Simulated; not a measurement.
# From density of states to photoemission: SnSe₂

SnSe₂ in the trigonal space group P3̄m1, a = 3.811 Å and c = 6.136 Å. Computed with PBEsol (a plane-wave cutoff of 420 eV and 12 × 12 × 4 k-points); the density of states was taken on 18 × 18 × 8 k-points. Each shell's density of states is weighted with its atomic cross section and its angular factor (linearly polarised light, analyser at 30°) and broadened (Gaussian of 0.6 eV, Lorentzian of 0.05 eV).

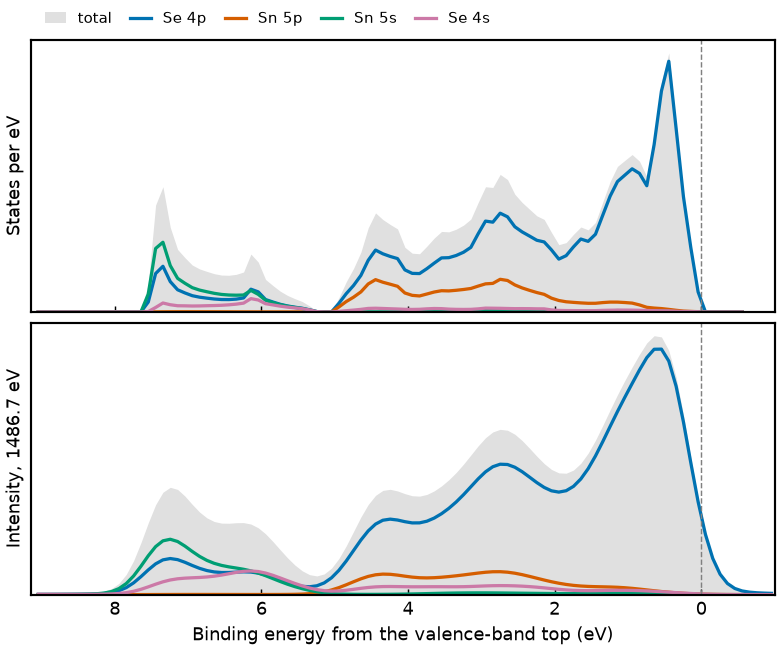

Of the intensity that the plotted states yield at 1486.7 eV no shell's share differs by more than 8 points from its share of the states, so the spectrum follows the density of states. In the plot the spectrum peaks at 0.6 eV (Se 4p, 95 %), 2.7 eV (Se 4p, 79 %), 4.2 eV (Se 4p, 72 %) and 7.2 eV (Sn 5s, 52 %). Other strong lines lie outside the plot: Se 4s at 11.9 eV and Sn 4d at 21.2 eV. Measured levels of such inner shells lie deeper. Spin–orbit coupling, left out here, splits the Sn 4d line.

Measured spectra hold satellites and a background too, and their peaks are shifted by self-energy effects. Spin–orbit coupling is left out; with Se and Sn it would split and shift some states.

Measured cost: 22 s on 2 threads of Arm Neoverse V1, shared host (SCF, bands and DOS, PBEsol, SnSe2, 3 atoms, k-mesh 12×12×4, cutoff 420 eV, dense mesh 18×18×8).
